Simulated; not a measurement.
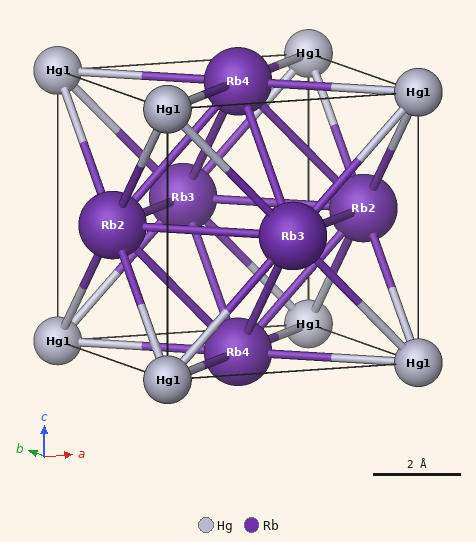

Fig. 1: The structure (ball-and-stick view of the cell of the calculation, seen slightly off an axis; atoms are numbered from 1 in the order of the input). An atom can appear more than once, as a periodic image. Near neighbours in the periodic cell (some may lie outside the picture): Hg has 12 Rb at 4.48 Å; Rb has 4 Hg at 4.48 Å and 8 Rb at 4.48 Å.

Single-point calculation of Rb3Hg

The run: single-point calculation of Rb3Hg (Pm-3m, 4 atoms in the cell). Method and program: DFT, r2SCAN, dispersion d3bj, plane waves, PAW, no spin polarisation.

The structure derives from a Materials Project entry. Figures and captions count atoms from 1; the log counts them from 0 in places.

### The input
```yaml
crystal:
  lattice:
    - [6.3302242974, 0.0, 0.0]
    - [0.0, 6.3302242974, 0.0]
    - [0.0, 0.0, 6.3302242974]
  atoms:
    - { symbol: Hg, position: [0.0, 0.0, 0.0] }
    - { symbol: Rb, position: [0.0, 0.5, 0.5] }
    - { symbol: Rb, position: [0.5, 0.0, 0.5] }
    - { symbol: Rb, position: [0.5, 0.5, 0.0] }
basis:
  ecutwfc: 500
  ecutrho_ratio: 4
kpoints:
  mp_grid: { grid: [6, 6, 6] }
hamiltonian:
  xc: r2scan
  dispersion: d3bj
scf:
  occupations: { method: gaussian, width: 0.05 }
output:
  forces: true
  stress: true
  write_density: true
  write_potential: true
  elf: true
  volumetric_format: npy
accuracy: medium
```

Machine: 4 threads of Arm Neoverse V2, 24 GiB of memory available, shared host.

Launched with:
```bash
dft run input.yaml --threads 4 --pin off --max-ram 9216MiB --backend cpu --events-out ev --progress --plain --runs-dir out
```

### Output
```
Warning: the engine holds no damping parameters fitted to this dispersion correction and functional, so the run takes those fitted to r2scan beside the three-body term, which d3bj leaves out (hamiltonian.dispersion, under Limitations)
Engine: dft, aarch64-unknown-linux-gnu
Pseudopotentials: kind: paw
Pseudopotential: Hg, paw, valence charge 20, recommended cutoff 500 eV (meta_gga), Hg.paw
Pseudopotential: Rb, paw, valence charge 9, recommended cutoff 500 eV (meta_gga), Rb.paw
Functional definition: r2SCAN
  parameter k0 = 0.174
  parameter k1 = 0.065
  parameter a1 = 4.9479
  exchange = r2scan_x(k0 = k0, k1 = k1, a1 = a1)
  correlation = r2scan_c
Crystal: 4 atoms, lattice volume = 253.663 Å³
Basis set: ecut = 500 eV, 6451 PW (Γ), exchange–correlation on 192×192×192 points (64 copies of the dense FFT grid, shifted against one another)
Bands: 29, of which v1, the nominal top of the filled ones, is band 24 counted from 1 (23 counted from 0)
Symmetry: 48 space group operations
Space group: Pm-3m (ITA 221), of the structure as read, at distance tolerance 6.3e-5 Å
k-points: 20 of 216
Non-local potential: Hg, projectors of the file, l = 0: 3, l = 1: 2, l = 2: 2, l = 3: 1
Non-local potential: Rb, projectors of the file, l = 0: 3, l = 1: 2, l = 2: 2
PAW form: soft (Blöchl's): semilocal exchange-correlation on the pseudo side does not see the compensation charge
PAW frozen core: Hg, regenerated for the run's functional (the file was generated under x = pbe(κ = 0.804, μ = 0.2195149727645171), c = pbe(β = 0.06672455060314922))
PAW frozen core: Rb, regenerated for the run's functional (the file was generated under x = pbe(κ = 0.804, μ = 0.2195149727645171), c = pbe(β = 0.06672455060314922))
PAW one-centre angular grid: Hg, 590 points (default); XC on 160 Gauss nodes
PAW one-centre angular grid: Rb, 302 points (default); XC on 160 Gauss nodes
Initial density: superposition of atomic densities (neutral atoms: chi_scale 0, normalization atom), corrected by the library's trained network
Initial wavefunctions: pseudopotential atomic-orbital guess
Functional: x = r2scan, c = r2scan; τ floored in thin density (d = 2e-4 eV/Å³)
SCF iter   1: F=—  HF=-23662.080657 eV  |F-HF|=—  |Δ(HF+E_count)|=         —  Δρ=3.10e-3  dr2=2.16e-2  dr2_τ=3.94e-3  ethr=1.77e-3  ⟨swp⟩=7.5  Hψ=2695  notcnv=0
preconditioner: auto → Resta (q_TF=auto, 2.060 Å⁻¹)  ε∞=2.5  [insulator: Δε(μ)=0.078 eV  Ē_g=7.258 eV  σ=0.050 eV  W_gap=0.71  n_scr=32 (ndim 8)  ℏωp=9.0 eV  f_vac=0.000  D(μ)=3.21/eV (n_scr^D=18)  ε∞_Penn≈2.5]
SCF iter   2: F=—  HF=-23662.090856 eV  |F-HF|=—  |Δ(HF+E_count)|=   1.02e-2  Δρ=1.65e-3  dr2=3.59e-3  dr2_τ=5.32e-4  ethr=4.59e-5  ⟨swp⟩=2.0  Hψ=982  notcnv=0  defer=18
SCF iter   3: F=—  HF=-23662.093988 eV  |F-HF|=—  |Δ(HF+E_count)|=   3.13e-3  Δρ=4.39e-4  dr2=2.38e-4  dr2_τ=4.58e-5  ethr=7.63e-6  ⟨swp⟩=3.0  Hψ=979  notcnv=0  defer=18
SCF iter   4: F=—  HF=-23662.094408 eV  |F-HF|=—  |Δ(HF+E_count)|=   4.20e-4  Δρ=9.96e-5  dr2=4.71e-5  dr2_τ=2.35e-6  ethr=5.07e-7  ⟨swp⟩=3.0  Hψ=1075  notcnv=0  defer=18
SCF iter   5: F=—  HF=-23662.094676 eV  |F-HF|=—  |Δ(HF+E_count)|=   2.68e-4  Δρ=3.92e-5  dr2=8.09e-6  dr2_τ=3.76e-7  ethr=1.00e-7  ⟨swp⟩=2.5  Hψ=922  notcnv=0  defer=18
SCF iter   6: F=—  HF=-23662.094688 eV  |F-HF|=—  |Δ(HF+E_count)|=   1.20e-5  Δρ=9.46e-6  dr2=5.97e-7  dr2_τ=3.99e-8  ethr=1.72e-8  ⟨swp⟩=2.0  Hψ=877  notcnv=0  defer=18
SCF iter   7: F=-23662.094689 eV  HF=-23662.094689 eV  |F-HF|=7.28e-8  |Δ(HF+E_count)|=   1.51e-6  Δρ=2.49e-6  dr2=2.69e-8  dr2_τ=8.02e-10  ethr=2.13e-10  ⟨swp⟩=16.1  Hψ=5046  notcnv=0
SCF 1 converged in 7 iterations: F = -23662.094689 eV  dr2 = 2.69e-8
  greatest PAW one-centre occupation: 1.001 electrons in one spin orbital (limit 2), on the Hg atom at site 0 (counted from 0), in its partial waves of l = 0
SCF converged after 7 iterations
Free energy (F): -23662.094689 eV
Harris-Foulkes:  -23662.094689 eV  (|F-HF|=7.28e-8)
Internal energy: -23662.090999 eV  (E = F + TS)
E sigma→0 (E₀):  -23662.092844 eV
Entropy (-TS):   -0.003690 eV (-0.923 meV/atom)
Fermi energy:    3.971401 eV
--- Per-component energies (eV) ---
  E_band       = -956.612921
  E_kinetic    = 1178.563435
  E_local      = -6269.489411  (includes V_loc(G=0)·N_el)
  E_nonlocal   = 591.659447
  E_hartree    = 2404.867609
  E_xc         = -577.475864
  E_vxc        = -737.397255  (∫ρ·V_xc dr)
  E_paw        = -17876.805026  (= ΣΔE_a)
  E_vpaw       = -575.473350  (= ΣTr[D̂ρ^β])
  E_aug_tail   = 0.000382  (compensation charges beyond the density's cutoff)
  E_vtau       = 45.790529  (kinetic-family band-sum trace: ∫τ·v_τ [+ j·A + Jᵃ·Aᵃ] dr)
  E_ewald      = -3112.545964
  E_disp       = -0.275897  (pairwise vdW)
  E_core_change = -0.589710  (= ΣΔE_core)
  E_smearing   = -0.003690  (= −TS)
  E_closure    = 0.000000  (closes the sum)
  Σ components = -23662.094689   (vs F -23662.094689, Δ=0.00e0)
--- Forces (eV/Å), atoms counted from 1 ---
  atom   1  Hg    -0.00000000     0.00000000    -0.00000000
  atom   2  Rb     0.00000000    -0.00000000    -0.00000000
  atom   3  Rb    -0.00000000    -0.00000000     0.00000000
  atom   4  Rb     0.00000000    -0.00000000    -0.00000000
  max |Σ_I F_I| component: 3.03e-29 eV/Å
--- Stress (GPa, compression-positive) ---
       -0.398793      -0.000000       0.000000
       -0.000000      -0.398793       0.000000
        0.000000       0.000000      -0.398793
  P = ⅓ Tr σ = -0.3988 GPa (-3.988 kbar)
--- Band table (eV; the first three rows and the last of 20) ---
  k-point 0: bands = ["-113.7366", "-61.5572", "-61.5572", "-61.5572", "-26.2452", "-26.2249", "-26.2249", "-9.8765", "-9.8765", "-9.8765", "-9.7341", "-9.7341", "-9.7341", "-9.6818", "-9.6818", "-9.6818", "-3.4952", "-3.4952", "-3.4952", "-3.4950", "-3.4950", "-0.9505", "2.8999", "5.0429", "5.0429", "5.0429", "5.3842", "5.3842", "6.1643"]
  k-point 1: bands = ["-113.7366", "-61.5572", "-61.5572", "-61.5572", "-26.2440", "-26.2260", "-26.2248", "-9.8694", "-9.8694", "-9.8653", "-9.7367", "-9.7367", "-9.7351", "-9.6965", "-9.6866", "-9.6866", "-3.4952", "-3.4946", "-3.4946", "-3.4942", "-3.4928", "-0.8980", "2.8684", "4.4597", "4.9914", "4.9914", "5.5259", "5.8951", "6.4004"]
  k-point 2: bands = ["-113.7366", "-61.5572", "-61.5572", "-61.5572", "-26.2409", "-26.2291", "-26.2248", "-9.8526", "-9.8526", "-9.8339", "-9.7451", "-9.7451", "-9.7372", "-9.7352", "-9.6956", "-9.6956", "-3.4950", "-3.4934", "-3.4934", "-3.4926", "-3.4886", "-0.7835", "2.6683", "4.3524", "4.8984", "4.8984", "5.6118", "5.8982", "6.4799"]
  k-point 19: bands = ["-113.7366", "-61.5572", "-61.5572", "-61.5572", "-26.2315", "-26.2315", "-26.2315", "-9.9716", "-9.8387", "-9.8387", "-9.8387", "-9.7044", "-9.7044", "-9.6707", "-9.6707", "-9.6707", "-3.4988", "-3.4988", "-3.4988", "-3.4822", "-3.4822", "-0.5966", "4.1984", "4.1984", "4.1984", "4.6582", "4.6582", "4.6582", "4.8523"]
```

### File rho_z.tsv
```
# z_ang	rho[e/angstrom^3]
# format = dft-planar-average/11
# lattice	6.330224297	0.000000000	0.000000000
# lattice	0.000000000	6.330224297	0.000000000
# lattice	0.000000000	0.000000000	6.330224297
# sites	4
# site	80	0.000000000	0.000000000	0.000000000
# site	37	0.000000000	3.165112149	3.165112149
# site	37	3.165112149	0.000000000	3.165112149
# site	37	3.165112149	3.165112149	0.000000000
0.000000	6.068808e-1
0.131880	5.824341e-1
0.263759	5.148757e-1
0.395639	4.190193e-1
0.527519	3.133712e-1
0.659398	2.163760e-1
0.791278	1.414702e-1
0.923158	9.272620e-2
1.055037	6.359171e-2
1.186917	4.575189e-2
1.318797	3.513583e-2
1.450676	2.913756e-2
1.582556	2.646292e-2
1.714436	2.668956e-2
1.846315	3.027657e-2
1.978195	3.851167e-2
2.110075	5.366281e-2
2.241954	7.847756e-2
2.373834	1.147562e-1
2.505714	1.606396e-1
2.637593	2.088231e-1
2.769473	2.489079e-1
2.901353	2.739178e-1
3.033232	2.847503e-1
3.165112	2.872741e-1
3.296992	2.847503e-1
3.428871	2.739178e-1
3.560751	2.489079e-1
3.692631	2.088231e-1
3.824511	1.606396e-1
3.956390	1.147562e-1
4.088270	7.847756e-2
4.220150	5.366281e-2
4.352029	3.851167e-2
4.483909	3.027657e-2
4.615789	2.668956e-2
4.747668	2.646292e-2
4.879548	2.913756e-2
5.011428	3.513583e-2
5.143307	4.575189e-2
5.275187	6.359171e-2
5.407067	9.272620e-2
5.538946	1.414702e-1
5.670826	2.163760e-1
5.802706	3.133712e-1
5.934585	4.190193e-1
6.066465	5.148757e-1
6.198345	5.824341e-1
```

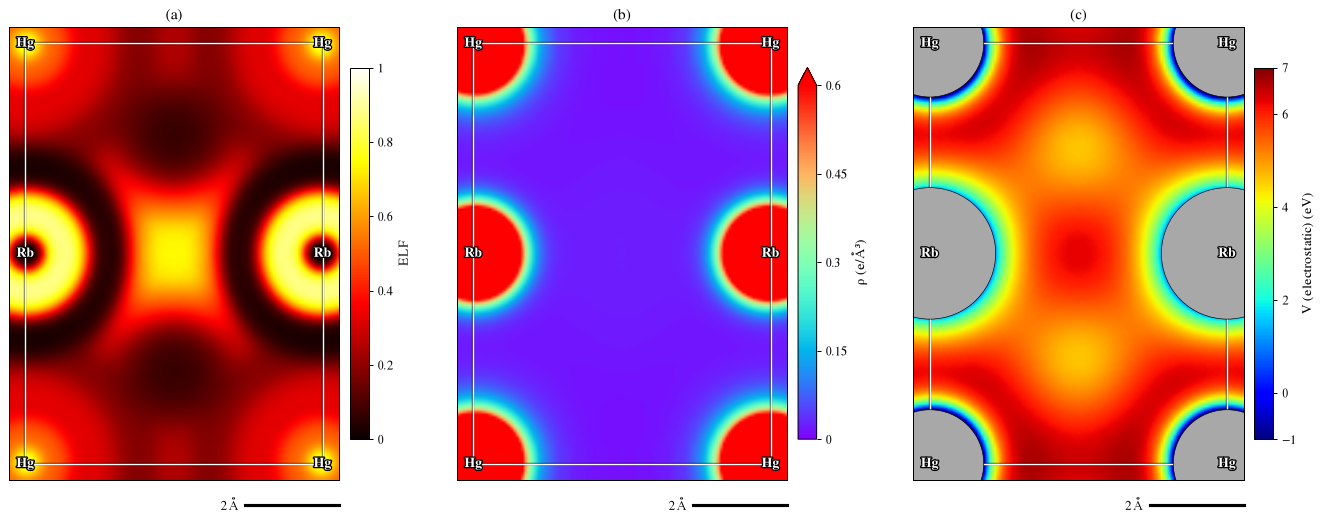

Fig. 2: (a) ELF; (b) valence pseudo-density; (c) electrostatic potential energy of an electron on the (110) plane of the conventional cell. Grey discs, where drawn, cover atomic cores. Away from the nuclei the density in this plane falls to 0.01 e/Å³ at its lowest.  The strong features right at Hg and Rb lie inside the PAW spheres (semicore, d or f shells) and say nothing about bonding. Outside the cores the potential energy rises away from the atoms and is highest about 2.3 Å from the nearest atoms; outside the discs it spans about 7 eV, and its zero is arbitrary. The fields are those of the smooth PAW valence density.

### Results in brief

| quantity | value |
| --- | --- |
| outcome | converged |
| space group (tolerance 0.01 Å) | Pm-3m (221) |
| electrons treated | 47 |
| free energy | −23662.0947 eV |
| Fermi energy | 3.971 eV |
| pressure | −0.40 GPa |
| largest force (length of the vector) | under 0.001 eV/Å |
| wall time | 5.5 s (CPU time 21 s) |
| peak memory | 1 GiB |

### Remarks

Settings chosen away from the usual ones: hamiltonian.dispersion = "d3bj", accuracy = "medium". Notes on the run: the dispersion correction has no parameters fitted for this combination and takes those fitted for r2SCAN with other terms. Spin–orbit coupling is left out, which matters for Hg.
